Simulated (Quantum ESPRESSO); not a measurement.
# F K edges of 6 compounds: what sets the onset?

Does the rising F K edge follow the band gap or the bond length? All spectra come from one set-up (Quantum ESPRESSO XSpectra, PBE, full core hole (charged cell), supercells with 5.5 to 6.6 Å between holes, Lorentzian half width 0.4 eV up to 4 eV, rising linearly to 1.75 eV at 25 eV (folded afterwards from narrower runs), without spin-orbit coupling).

The database entry behind the starting cell is an old determination (1935), so it need not match the best structure at ambient conditions.

### 1. The compounds, by rising edge

| crystal | nearest neighbours | gap on the mesh (eV) | own zero (eV) | rising edge (eV) | area from −2 to 6 eV about the zero | first maximum above the zero (eV) |
| --- | --- | --- | --- | --- | --- | --- |
| TlF (Fmmm) | 2 Tl at 2.59 Å, 2 Tl at 2.75 Å and 2 Tl at 3.04 Å | 1.94 | 681.7 | 682.6 | 6.2 | 2.1 |
| CdF2 (Fm-3m) | 4 Cd at 2.33 Å | 3.10 | 682.2 | 684.7 | 5.1 | 3.9 |
| KF (Carobbiite, Fm-3m) | 6 K at 2.67 Å | 6.18 | 684.4 | 686.0 | 7.0 | 2.8 |
| CaF2 (Fluorite, Fm-3m) | 4 Ca at 2.37 Å | 7.29 | 686.0 | 686.8 | 7.5 | 1.4 |
| NaF (Villiaumite, Fm-3m) | 6 Na at 2.32 Å | 6.29 | 684.7 | 687.2 | 7.0 | 5.1 |
| LiF (Griceite, Fm-3m) | 6 Li at 2.01 Å | 9.07 | 687.3 | 689.0 | 10.6 | 3.5 |

The rising edge is where the scaled intensity first reaches 0.6 (total-energy differences plus the lowest empty eigenvalue of the charged cell, less 10.0 eV, the free-atom term for the hole's spin). Curves have a mean of 1 over their first 20 eV.

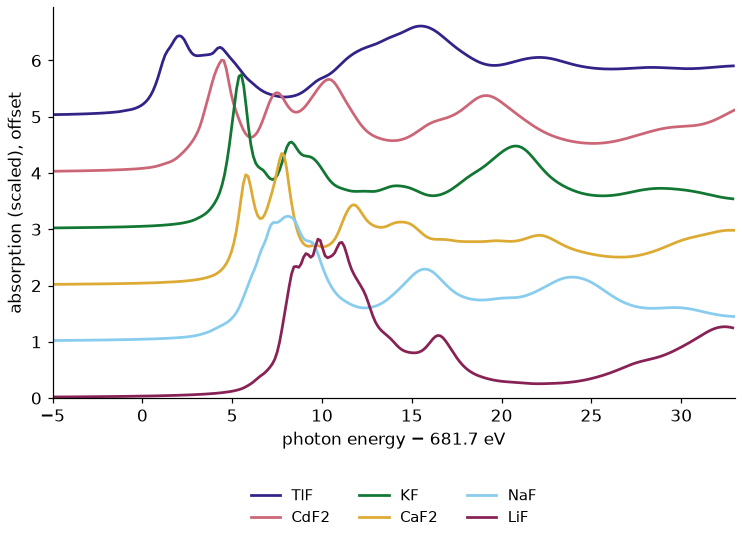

The F K edges, lowest rising edge at the top.

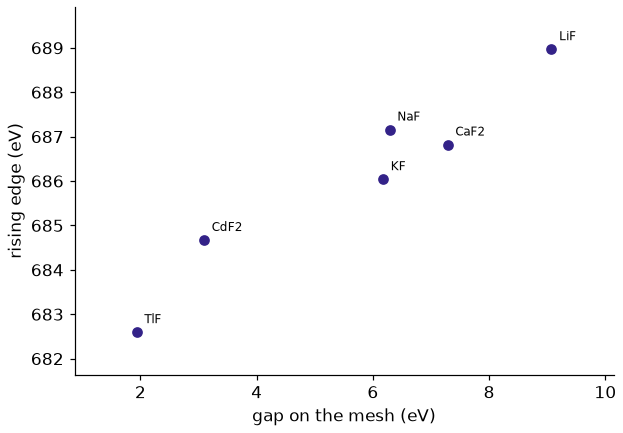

Rising edge against the computed gap.

### 2. Reading

The rising edge spans 6.4 eV, from TlF (Fmmm) to LiF (Griceite, Fm-3m). Its correlation with the gap is strong (r = +0.97, slope +0.80 eV per eV), and that with the nearest distance moderate (r = -0.71). The zeros themselves follow the gap with a slope of +0.80 (r = +0.99). The curves also reach 0.6 at different heights above their zeros (0.8 to 2.5 eV), depending on how much absorber p character the lowest empty bands hold. Predicting each rising edge from a line through the other rows misses by 0.7 eV on average, against 1.9 eV for the others' mean, so the gap is a useful guide here. Farthest from the straight line in the gap is CdF2 (Fm-3m) (+0.7 eV). With 6 compounds this is a sample, not a law.

 Lifetime broadening is put in by hand, and intensities beyond about 20 eV depend on it. Some cells keep the holes under 6.5 Å apart, so shapes are probably not fully converged. The structures are entries of the Crystallography Open Database, used as given.

Wall times in the study that this comes from, which may hold more runs than are used here (PBE), on shared hosts:

| program | run | formula | atoms | k-mesh | cutoff | core hole | hardware | runs | wall time |
| --- | --- | --- | --- | --- | --- | --- | --- | --- | --- |
| Quantum ESPRESSO's pw.x | SCF | CdF2; NaF | 2 to 18 | 4×3×4 to 10×10×10 | 57 Ry to 62 Ry | various | 4 MPI ranks of Arm Neoverse N1 | 8 | 4.7 s to 5.3 min each |
| Quantum ESPRESSO's ld1.x | pseudopotential | CdF2; NaF; LiF | 12 to 18 | – | – | FCH | 1 thread of Arm Neoverse N1 | 3 | 0.72 to 0.78 s each |
| Quantum ESPRESSO's xspectra.x | absorption spectrum | CdF2; NaF | 12 to 18 | 4×4×4 to 4×5×5 | 57 Ry to 62 Ry | FCH | 4 MPI ranks of Arm Neoverse N1 | 2 | 6.4 to 10 min each |
| Quantum ESPRESSO's pw.x | SCF | CaF2; TlF | 2 to 12 | 4×4×4 to 8×8×8 | 57 Ry | various | 4 MPI ranks of Arm Neoverse V1 | 6 | 10 to 64 s each |
| Quantum ESPRESSO's ld1.x | pseudopotential | CaF2; TlF | 8 to 12 | – | – | FCH; HCH | 1 thread of Arm Neoverse V1 | 3 | 0.66 to 0.67 s each |
| Quantum ESPRESSO's xspectra.x | absorption spectrum | CaF2; TlF | 8 to 12 | 4×4×4 to 5×5×5 | 57 Ry | FCH | 4 MPI ranks of Arm Neoverse V1 | 2 | 54 s to 5.6 min each |
| Quantum ESPRESSO's pw.x | SCF | KF | 2 to 12 | 4×3×4 to 9×9×9 | 57 Ry | various | 4 MPI ranks of Arm Neoverse V2 | 4 | 4.8 to 69 s each |
| Quantum ESPRESSO's ld1.x | pseudopotential | KF | 12 | – | – | FCH | 1 thread of Arm Neoverse V2 | 1 | 0.62 s |
| Quantum ESPRESSO's xspectra.x | absorption spectrum | KF | 12 | 4×4×4 | 57 Ry | FCH | 4 MPI ranks of Arm Neoverse V2 | 1 | 2.9 min |
| Quantum ESPRESSO's pw.x | SCF | LiF | 2 to 16 | 4×4×4 to 11×11×11 | 57 Ry | various | 8 MPI ranks of Arm Neoverse N1 | 3 | 2.6 to 30 s each |
| Quantum ESPRESSO's xspectra.x | absorption spectrum | LiF | 16 | 5×5×5 | 57 Ry | FCH | 8 MPI ranks of Arm Neoverse N1 | 1 | 2 min |

Each time is that of one step. Some steps read the files of earlier runs, which need not all be listed here.

[Hosts, paths, dates, database ids (printed as entryN), source tags and the programs' standing remarks are cut or masked in the printed files.]

[This study's Quantum ESPRESSO runs used version 7.5.]
